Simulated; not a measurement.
**CH5BOSi: one molecule under many settings**

How do the results and run time of CH5BOSi respond when the settings are drawn wide?

Program: an electronic-structure code, Gaussian basis. Level of theory: the settings change from run to run. These are calculated values, not measurements.

### 1 The molecule

The geometry comes from an earlier relaxation with PBE0-D4 in a triple-zeta def2 set; it is a stationary point, not always the lowest conformer.

SMILES `[SiH3]C1BO1`, 9 atoms, charge 0, spin multiplicity 1.

Atoms are counted from 1 here; the program's logs count them from 0.

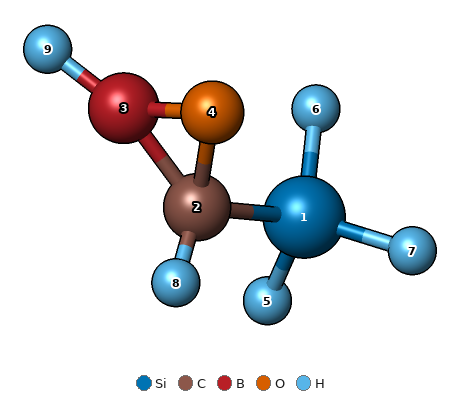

The structure; colours as in the key; atoms are numbered from 1 in the order of the file.

### 2 B2GP-PLYP/aug-cc-pVTZ

Set apart from the defaults: unrestricted orbitals.

File in.yaml:

```yaml
crystal:
  periodic: [false, false, false]
  atoms:
    - {symbol: Si, position_ang: [0.219915, 1.232255, -0.348726]}
    - {symbol: C, position_ang: [0.310015, -0.625307, -0.184089]}
    - {symbol: B, position_ang: [-0.704375, -1.467112, 0.564388]}
    - {symbol: O, position_ang: [0.382420, -1.143939, 1.250028]}
    - {symbol: H, position_ang: [-0.069259, 1.551479, -1.772220]}
    - {symbol: H, position_ang: [-0.873764, 1.751759, 0.512477]}
    - {symbol: H, position_ang: [1.498406, 1.882403, 0.042383]}
    - {symbol: H, position_ang: [1.024929, -1.145683, -0.821722]}
    - {symbol: H, position_ang: [-1.699787, -2.082056, 0.740282]}
basis:
  gaussian: {orbitals: aug-cc-pVTZ}
magnetization: {spin_polarized: true, initial_magnetization: 0}
hamiltonian: {xc: {name: B2GP-PLYP}}
output: {forces: true}
```

On the command line:

```sh
> dft run in.yaml --threads 2 --pin off --events-out ev --progress --plain --max-ram 4352MiB
```

Standard output (excerpt; [...] marks lines left out):

```text
Functional definition: B2GP-PLYP
  name "B2GP-PLYP"
  cite "Karton, Tarnopolsky, Lamère, Schatz & Martin, J. Phys. Chem. A 112, 12868 (2008) doi:10.1021/jp801805p"
  cite "Becke, Phys. Rev. A 38, 3098 (1988) doi:10.1103/PhysRevA.38.3098"
  cite "Lee, Yang & Parr, Phys. Rev. B 37, 785 (1988) doi:10.1103/PhysRevB.37.785"
[...]
1720 factors; integrals over basis functions are off by at most 1.3e-3 eV
[...]
mean field -11705.13661948 eV, -430.1558367393 hartree, gradient 4.1e-6 eV, S^2 0.000000; 0 other end points of the search recorded, 0 dependent functions left out
8 core orbitals not correlated: weight in the atoms' cores, before any rotation towards them, 1.000 or more for the frozen orbitals, at most 0.000 for the correlated occupied ones
reference -11705.13675971 eV, -430.1558418926 hartree; 11, 11 occupied and 284, 284 virtual orbitals, 1720 factors
second order -19.97835568 eV of doubles, -0.00000000 eV of singles
[...]
Total energy: -11712.32896775 eV, -430.4201506631 hartree
Atom 0 at     0.219915     1.232255    -0.348726 Å, force     0.007972     0.237369    -0.021117 eV/Å
Atom 1 at     0.310015    -0.625307    -0.184089 Å, force     0.086649    -0.010438    -0.501990 eV/Å
Atom 2 at    -0.704375    -1.467112     0.564388 Å, force    -0.367901    -0.203580    -0.047847 eV/Å
Atom 3 at     0.382420    -1.143939     1.250028 Å, force     0.201264    -0.068012     0.465570 eV/Å
Atom 4 at    -0.069259     1.551479    -1.772220 Å, force     0.026453    -0.025144     0.125559 eV/Å
Atom 5 at    -0.873764     1.751759     0.512477 Å, force     0.099246    -0.049401    -0.075146 eV/Å
Atom 6 at     1.498406     1.882403     0.042383 Å, force    -0.120255    -0.060835    -0.034080 eV/Å
Atom 7 at     1.024929    -1.145683    -0.821722 Å, force    -0.101928     0.075445     0.119858 eV/Å
Atom 8 at    -1.699787    -2.082056     0.740282 Å, force     0.168500     0.104594    -0.030808 eV/Å
Dipole moment:    -0.125745    -0.066776    -0.232241 e Å
```

Wall time 78 s (2 threads of Arm Neoverse V1, shared host); peak memory 1.7 GiB.

Largest force 0.512 eV/Å, dipole 1.31 D, ⟨S²⟩ 0.000.

### 3 PBE0/pcseg-2

This run has D3(BJ) dispersion.

in.yaml: that of step 2 with these lines changed.

```diff
@@ -13,5 +13,3 @@
 basis:
-  gaussian: {orbitals: aug-cc-pVTZ}
-magnetization: {spin_polarized: true, initial_magnetization: 0}
-hamiltonian: {xc: {name: B2GP-PLYP}}
-output: {forces: true}
+  gaussian: {orbitals: pcseg-2}
+hamiltonian: {xc: {name: PBE0}, dispersion: d3bj}
```

Launched as before.

Standard output:

```text
Functional definition: PBE0
  name "PBE0"
  cite "Adamo & Barone, J. Chem. Phys. 110, 6158 (1999) doi:10.1063/1.478522"
  cite "Perdew, Burke & Ernzerhof, Phys. Rev. Lett. 77, 3865 (1996) doi:10.1103/PhysRevLett.77.3865"
  parent pbe
  parameter a = 0.25
  parameter kappa = 0.804
  parameter beta = 0.06672455060314922
  exchange = (1 - a)*pbe_x(kappa = kappa, mu = beta*pi^2/3) + a*exact_x
  correlation = pbe_c(beta = beta)
1047 factors; their error is unknown
mean field evaluation 1: about -11707.8383 eV, gradient 4.7e1 eV
mean field evaluation 2: about -11701.7970 eV, gradient 7.2e1 eV
mean field evaluation 4: about -11712.5589 eV, gradient 5.3e0 eV
mean field evaluation 8: about -11712.6151 eV, gradient 3.4e-2 eV
mean field evaluation 16: about -11712.6358 eV, gradient 2.2e-5 eV
mean field -11712.63584825 eV, -430.4314283136 hartree, gradient 2.2e-5 eV, S^2 0.000000; 0 other end points of the search recorded, 0 dependent functions left out
reference -11712.63589147 eV, -430.4314299018 hartree; 19, 19 occupied and 175, 175 virtual orbitals, 1047 factors
Total energy: -11712.77477276 eV, -430.4365336949 hartree
```

It took 3.3 s on 2 threads of Arm Neoverse V1, shared host; peak memory 0.38 GiB.

### 4 B97M-V/aug-cc-pVTZ

in.yaml: that of step 3 with these lines changed.

```diff
@@ -13,3 +13,3 @@
 basis:
-  gaussian: {orbitals: pcseg-2}
-hamiltonian: {xc: {name: PBE0}, dispersion: d3bj}
+  gaussian: {orbitals: aug-cc-pVTZ}
+hamiltonian: {xc: {name: B97M-V}}
```

Same command.

Standard output (excerpt; [...] marks lines left out):

```text
Functional definition: B97M-V
  name "B97M-V"
  cite "Mardirossian & Head-Gordon, J. Chem. Phys. 142, 074111 (2015) doi:10.1063/1.4907719"
  cite "Becke, J. Chem. Phys. 107, 8554 (1997) doi:10.1063/1.475007"
  cite "Vydrov & Van Voorhis, J. Chem. Phys. 133, 244103 (2010) doi:10.1063/1.3521275"
  # Of w^i u^j: cxij and so on, Table III.
[...]
  gx(w, u) = cx00 + cx01*u + cx02*u^2 + (cx10 + cx11*u)*w
  gss(w, u) = css00 + css02*u^2 + css10*w + (css32*w^3 + css42*w^4)*u^2
  gos(w, u) = cos00 + cos01*u + cos03*u^3 + cos10*w + cos32*w^3*u^2
[...]
      + integral(e_c_pw_mod_opposite_spin*gos(b97_w_opposite, b97_u_opposite)) + vv10(b, c)
1305 factors; their error is unknown
[...]
mean field -11718.17055937 eV, -430.6348251955 hartree, gradient 2.4e-5 eV, S^2 0.000000; 0 other end points of the search recorded, 0 dependent functions left out
reference -11718.17064880 eV, -430.6348284820 hartree; 19, 19 occupied and 284, 284 virtual orbitals, 1305 factors
Total energy: -11718.17064880 eV, -430.6348284820 hartree
```

Wall time 23 s (2 threads of Arm Neoverse V1, shared host); peak memory 0.5 GiB.

### 5 revPBE/aug-pcseg-2

Options: multiplicity 3, D3(BJ) dispersion.

in.yaml: that of step 4 with these lines changed.

```diff
@@ -13,3 +13,4 @@
 basis:
-  gaussian: {orbitals: aug-cc-pVTZ}
-hamiltonian: {xc: {name: B97M-V}}
+  gaussian: {orbitals: aug-pcseg-2}
+magnetization: {spin_polarized: true, initial_magnetization: 2}
+hamiltonian: {xc: {name: revPBE}, dispersion: d3bj}
```

Same command.

Standard output (excerpt; [...] marks lines left out):

```text
Functional definition: revPBE
  name "revPBE"
  cite "Zhang & Yang, Phys. Rev. Lett. 80, 890 (1998) doi:10.1103/PhysRevLett.80.890"
  cite "Perdew, Burke & Ernzerhof, Phys. Rev. Lett. 77, 3865 (1996) doi:10.1103/PhysRevLett.77.3865"
[...]
1234 factors; their error is unknown
[...]
mean field -11712.80908901 eV, -430.4377947938 hartree, gradient 2.7e-5 eV, S^2 2.006126; 8 other end points of the search recorded, 0 dependent functions left out
reference -11712.80924018 eV, -430.4378003493 hartree; 20, 18 occupied and 283, 285 virtual orbitals, 1234 factors
Total energy: -11713.20748779 eV, -430.4524356792 hartree
```

Run time: 33 s. Hardware: 2 threads of Arm Neoverse V1, shared host; peak memory 0.82 GiB.

⟨S²⟩ 2.006.

### 6 BCCD(T)/6-31G

Options: the search for lower states set to off.

in.yaml: that of step 5 with these lines changed.

```diff
@@ -13,4 +13,5 @@
 basis:
-  gaussian: {orbitals: aug-pcseg-2}
-magnetization: {spin_polarized: true, initial_magnetization: 2}
-hamiltonian: {xc: {name: revPBE}, dispersion: d3bj}
+  gaussian: {orbitals: 6-31G}
+hamiltonian: {xc: {name: HF}}
+correlation: {method: bccd_t}
+scf: {lower_state_search: off}
```

Launched as before.

Standard output (excerpt; [...] marks lines left out):

```text
Functional definition: HF
  name "HF"
  cite "Fock, Z. Phys. 61, 126 (1930) doi:10.1007/BF01340294"
  parent pbe
[...]
628 factors; integrals over basis functions are off by at most 2.0e-4 eV
[...]
mean field -11676.01234082 eV, -429.0855392396 hartree, gradient 6.5e-6 eV, S^2 0.000000; 0 other end points of the search recorded, 0 dependent functions left out
8 core orbitals not correlated: weight in the atoms' cores, before any rotation towards them, 1.000 or more for the frozen orbitals, at most 0.000 for the correlated occupied ones
reference -11676.01234082 eV, -429.0855392396 hartree; 11, 11 occupied and 31, 31 virtual orbitals, 628 factors
second order -8.87034711 eV of doubles, -0.00000000 eV of singles
cycle   1  -9.17497305 eV  change   -3.0e-1 eV  update   1.1e-1
[...]
cycle  10  -9.70902711 eV  change    2.3e-6 eV  update   9.1e-6
perturbative correction -0.32803108 eV, -0.0120549200 hartree
Total energy: -11686.04939902 eV, -429.4543943251 hartree
Checks for a lower state left out: stability, starts, cluster_reference, orbital_swaps, neighbouring_geometries, increment
```

Wall time 0.85 s (2 threads of Arm Neoverse V1, shared host).

### 7 wB97/STO-3G

in.yaml: that of step 6 with these lines changed.

```diff
@@ -13,5 +13,4 @@
 basis:
-  gaussian: {orbitals: 6-31G}
-hamiltonian: {xc: {name: HF}}
-correlation: {method: bccd_t}
-scf: {lower_state_search: off}
+  gaussian: {orbitals: STO-3G}
+hamiltonian: {xc: {name: wB97}}
+output: {forces: true}
```

Launched as before.

Standard output (excerpt; [...] marks lines left out):

```text
Functional definition: wB97
  name "wB97"
  cite "Chai & Head-Gordon, J. Chem. Phys. 128, 084106 (2008) doi:10.1063/1.2834918"
  cite "Becke, J. Chem. Phys. 107, 8554 (1997) doi:10.1063/1.475007"
[...]
  # The coefficients of nought are those of the uniform gas.
[...]
      + integral(e_c_pw_opposite_spin*poly(b97_u_opposite, 1, cos1, cos2, cos3, cos4))
372 factors; integrals over basis functions are off by at most 7.0e-5 eV
174 factors; integrals over basis functions are off by at most 2.5e-6 eV
[...]
mean field -11577.53078295 eV, -425.4664087411 hartree, gradient 2.7e-5 eV, S^2 0.000000; 0 other end points of the search recorded, 0 dependent functions left out
[...]
reference -11577.53077686 eV, -425.4664085172 hartree; 19, 19 occupied and 10, 10 virtual orbitals, 372 factors
Total energy: -11577.53077686 eV, -425.4664085172 hartree
Atom 0 at     0.219915     1.232255    -0.348726 Å, force    -0.102283     1.184714    -0.402421 eV/Å
Atom 1 at     0.310015    -0.625307    -0.184089 Å, force    -0.097886     0.346575     0.469731 eV/Å
Atom 2 at    -0.704375    -1.467112     0.564388 Å, force    -1.892344    -0.903445    -0.366305 eV/Å
Atom 3 at     0.382420    -1.143939     1.250028 Å, force     1.157371     0.240390     0.602918 eV/Å
Atom 4 at    -0.069259     1.551479    -1.772220 Å, force     0.215052    -0.194230     1.111225 eV/Å
Atom 5 at    -0.873764     1.751759     0.512477 Å, force     0.835094    -0.395213    -0.653084 eV/Å
Atom 6 at     1.498406     1.882403     0.042383 Å, force    -0.951236    -0.522855    -0.288150 eV/Å
Atom 7 at     1.024929    -1.145683    -0.821722 Å, force     0.340137    -0.104934    -0.325349 eV/Å
Atom 8 at    -1.699787    -2.082056     0.740282 Å, force     0.496094     0.348999    -0.148567 eV/Å
Dipole moment:    -0.008169     0.051019    -0.125106 e Å
```

Wall time 1.9 s (2 threads of Arm Neoverse V1, shared host).

Largest force 2.129 eV/Å, dipole 0.65 D.

### 8 r2SCAN0/6-31G*

Set apart from the defaults: unrestricted orbitals, the search for lower states set to full.

in.yaml: that of step 7 with these lines changed.

```diff
@@ -13,4 +13,5 @@
 basis:
-  gaussian: {orbitals: STO-3G}
-hamiltonian: {xc: {name: wB97}}
-output: {forces: true}
+  gaussian: {orbitals: "6-31G*"}
+magnetization: {spin_polarized: true, initial_magnetization: 0}
+hamiltonian: {xc: {name: r2SCAN0}}
+scf: {lower_state_search: full}
```

Launched as before.

Standard output (excerpt; [...] marks lines left out):

```text
Functional definition: r2SCAN0
  name "r2SCAN0"
  cite "Bursch, Neugebauer, Ehlert & Grimme, J. Chem. Phys. 156, 134105 (2022) doi:10.1063/5.0086040"
  cite "Furness, Kaplan, Ning, Perdew & Sun, J. Phys. Chem. Lett. 11, 8208 (2020) doi:10.1021/acs.jpclett.0c02405"
  cite "Furness, Kaplan, Ning, Perdew & Sun, J. Phys. Chem. Lett. 11, 9248 (2020) doi:10.1021/acs.jpclett.0c03077"
  parent r2scan
[...]
735 factors; integrals over basis functions are off by at most 1.2e-3 eV
[...]
mean field -11714.58241517 eV, -430.5029633282 hartree, gradient 2.6e-5 eV, S^2 0.000000; 0 other end points of the search recorded, 0 dependent functions left out
reference -11714.58242294 eV, -430.5029636139 hartree; 19, 19 occupied and 55, 55 virtual orbitals, 735 factors
Total energy: -11714.58242294 eV, -430.5029636139 hartree
```

It took 4.3 s on 2 threads of Arm Neoverse V1, shared host.

⟨S²⟩ 0.000.

### 9 wB97M-V/ANO-RCC-VTZP

Options: coordinates scaled by 0.92.

File in.yaml:

```yaml
crystal:
  periodic: [false, false, false]
  atoms:
    - {symbol: Si, position_ang: [0.202322, 1.133675, -0.320828]}
    - {symbol: C, position_ang: [0.285214, -0.575283, -0.169361]}
    - {symbol: B, position_ang: [-0.648025, -1.349743, 0.519237]}
    - {symbol: O, position_ang: [0.351826, -1.052423, 1.150026]}
    - {symbol: H, position_ang: [-0.063719, 1.427361, -1.630443]}
    - {symbol: H, position_ang: [-0.803863, 1.611618, 0.471479]}
    - {symbol: H, position_ang: [1.378534, 1.731811, 0.038992]}
    - {symbol: H, position_ang: [0.942934, -1.054028, -0.755984]}
    - {symbol: H, position_ang: [-1.563804, -1.915491, 0.681059]}
basis:
  gaussian: {orbitals: ANO-RCC-VTZP}
hamiltonian: {xc: {name: wB97M-V}}
output: {forces: true}
```

Same command.

Standard output (excerpt; [...] marks lines left out):

```text
Functional definition: wB97M-V
  name "wB97M-V"
  cite "Mardirossian & Head-Gordon, J. Chem. Phys. 144, 214110 (2016) doi:10.1063/1.4952647"
  cite "Becke, J. Chem. Phys. 107, 8554 (1997) doi:10.1063/1.475007"
  cite "Vydrov & Van Voorhis, J. Chem. Phys. 133, 244103 (2010) doi:10.1063/1.3521275"
  # Of w^i u^j: cxij and so on, Table III.
[...]
  gx(w, u) = 1 - cx + cx01*u + cx10*w
  gss(w, u) = css00 + css04*u^4 + css10*w + css20*w^2 + css43*w^4*u^3
  gos(w, u) = cos00 + cos10*w + (cos20 + cos21*u)*w^2 + (cos60 + cos61*u)*w^6
[...]
      + integral(e_c_pw_mod_opposite_spin*gos(b97_w_opposite, b97_u_opposite)) + vv10(b, c)
1327 factors; their error is unknown
374 factors; integrals over basis functions are off by at most 7.4e-6 eV
[...]
Total energy: -11735.17679131 eV, -431.2597926921 hartree
Relativity: scalar
Atom 0 at     0.202322     1.133675    -0.320828 Å, force    -0.013799     1.417939    -0.329852 eV/Å
Atom 1 at     0.285214    -0.575283    -0.169361 Å, force     0.989224     1.318838    -2.429258 eV/Å
Atom 2 at    -0.648025    -1.349743     0.519237 Å, force    -6.225474    -2.839401    -1.583099 eV/Å
Atom 3 at     0.351826    -1.052423     1.150026 Å, force     5.546812     0.453581     6.589648 eV/Å
Atom 4 at    -0.063719     1.427361    -1.630443 Å, force    -0.522677     0.659873    -2.569924 eV/Å
Atom 5 at    -0.803863     1.611618     0.471479 Å, force    -1.985955     0.983660     1.581551 eV/Å
Atom 6 at     1.378534     1.731811     0.038992 Å, force     2.307484     1.220427     0.722116 eV/Å
Atom 7 at     0.942934    -1.054028    -0.755984 Å, force     2.320907    -1.726253    -2.386330 eV/Å
Atom 8 at    -1.563804    -1.915491     0.681059 Å, force    -2.416524    -1.488665     0.405149 eV/Å
Dipole moment:    -0.077588    -0.113266    -0.176849 e Å
```

Run time: 27 s. Hardware: 2 threads of Arm Neoverse V1, shared host; peak memory 0.73 GiB.

Largest force 8.625 eV/Å, dipole 1.08 D.

### 10 PBE0-DH/def2-mTZVP

This run has atoms shaken by 0.15 Å, relativity set to none.

File in.yaml:

```yaml
crystal:
  periodic: [false, false, false]
  atoms:
    - {symbol: Si, position_ang: [0.497605, 1.233156, -0.141281]}
    - {symbol: C, position_ang: [0.287049, -0.945367, -0.008586]}
    - {symbol: B, position_ang: [-0.874839, -1.564905, 0.588128]}
    - {symbol: O, position_ang: [0.278708, -0.973877, 1.310806]}
    - {symbol: H, position_ang: [-0.050096, 1.611715, -1.789739]}
    - {symbol: H, position_ang: [-0.836803, 1.738720, 0.343672]}
    - {symbol: H, position_ang: [1.470148, 2.097697, 0.154035]}
    - {symbol: H, position_ang: [1.109415, -1.319752, -0.827191]}
    - {symbol: H, position_ang: [-1.754923, -1.839483, 0.631458]}
basis:
  gaussian: {orbitals: def2-mTZVP}
hamiltonian: {xc: {name: PBE0-DH}, pseudopotentials: {relativity: none}}
output: {forces: true}
```

Launched as before.

Standard output (excerpt; [...] marks lines left out):

```text
Functional definition: PBE0-DH
  name "PBE0-DH"
  cite "Brémond & Adamo, J. Chem. Phys. 135, 024106 (2011) doi:10.1063/1.3604569"
  cite "Perdew, Burke & Ernzerhof, Phys. Rev. Lett. 77, 3865 (1996) doi:10.1103/PhysRevLett.77.3865"
[...]
924 factors; integrals over basis functions are off by at most 1.2e-3 eV
[...]
mean field -11703.79517398 eV, -430.1065395265 hartree, gradient 4.0e-6 eV, S^2 0.000000; 0 other end points of the search recorded, 0 dependent functions left out
8 core orbitals not correlated: weight in the atoms' cores, before any rotation towards them, 1.000 or more for the frozen orbitals, at most 0.000 for the correlated occupied ones
reference -11703.79519698 eV, -430.1065403717 hartree; 11, 11 occupied and 80, 80 virtual orbitals, 924 factors
second order -17.24244098 eV of doubles, -0.00000000 eV of singles
[...]
Total energy: -11705.95050210 eV, -430.1857463741 hartree
Atom 0 at     0.497605     1.233156    -0.141281 Å, force    -6.388187    -3.063391    -5.321854 eV/Å
Atom 1 at     0.287049    -0.945367    -0.008586 Å, force     3.914225     4.488751    -7.578373 eV/Å
Atom 2 at    -0.874839    -1.564905     0.588128 Å, force    13.689074     6.034207     0.552761 eV/Å
Atom 3 at     0.278708    -0.973877     1.310806 Å, force    -2.353610    -4.157160     4.227147 eV/Å
Atom 4 at    -0.050096     1.611715    -1.789739 Å, force     1.377593    -0.474799     2.189111 eV/Å
Atom 5 at    -0.836803     1.738720     0.343672 Å, force     0.578790    -0.179880     0.711055 eV/Å
Atom 6 at     1.470148     2.097697     0.154035 Å, force     3.136192     1.794371     1.155202 eV/Å
Atom 7 at     1.109415    -1.319752    -0.827191 Å, force    -1.602571    -0.000545     2.739335 eV/Å
Atom 8 at    -1.754923    -1.839483     0.631458 Å, force   -12.351506    -4.441554     1.325615 eV/Å
Dipole moment:    -0.013408    -0.389169     0.128398 e Å
```

Run time: 6 s. Hardware: 2 threads of Arm Neoverse V1, shared host.

Largest force 14.970 eV/Å, dipole 1.97 D.

### 11 The runs in one table

```tsv
level	charge	multiplicity	geometry	functions	energy (eV)	time
B2GP-PLYP/aug-cc-pVTZ	0	1	relaxed	303	-11712.329	78 s
PBE0/pcseg-2	0	1	relaxed	194	-11712.775	3.3 s
B97M-V/aug-cc-pVTZ	0	1	relaxed	303	-11718.171	23 s
revPBE/aug-pcseg-2	0	3	relaxed	303	-11713.207	33 s
BCCD(T)/6-31G	0	1	relaxed	50	-11686.049	0.85 s
wB97/STO-3G	0	1	relaxed	29	-11577.531	1.9 s
r2SCAN0/6-31G*	0	1	relaxed	74	-11714.582	4.3 s
wB97M-V/ANO-RCC-VTZP	0	1	scaled	194	-11735.177	27 s
PBE0-DH/def2-mTZVP	0	1	shaken	99	-11705.951	6 s
```

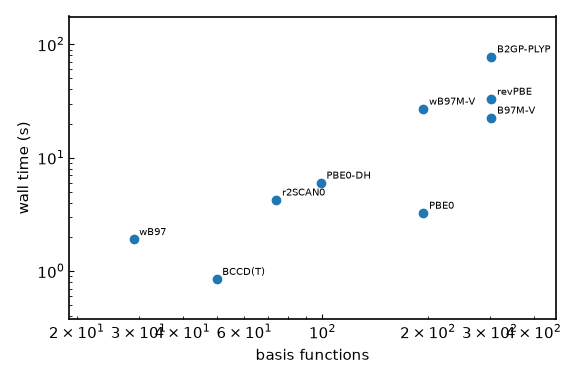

Wall time against the number of basis functions (shared host).

### 12 What came out

```
                                         quantity                        value
                                             runs                            9
                                         quickest        BCCD(T)/6-31G, 0.85 s
                                          slowest  B2GP-PLYP/aug-cc-pVTZ, 78 s
spread of total energies, same state and geometry                     140.6 eV
                  dipole, same state and geometry               0.65 to 1.31 D
```

What this shows: Run time spans a factor of 92, from BCCD(T)/6-31G to B2GP-PLYP/aug-cc-pVTZ. The jobs differ in tasks and options as well as level. The totals spread over 141 eV; they can't be compared across methods or bases. At the PBE0-D4/def2-TZVP geometry and in the same state, runs without warnings or point charges leave forces up to 2.13 eV/Å (wB97/STO-3G), against 15.0 eV/Å where the atoms were moved.
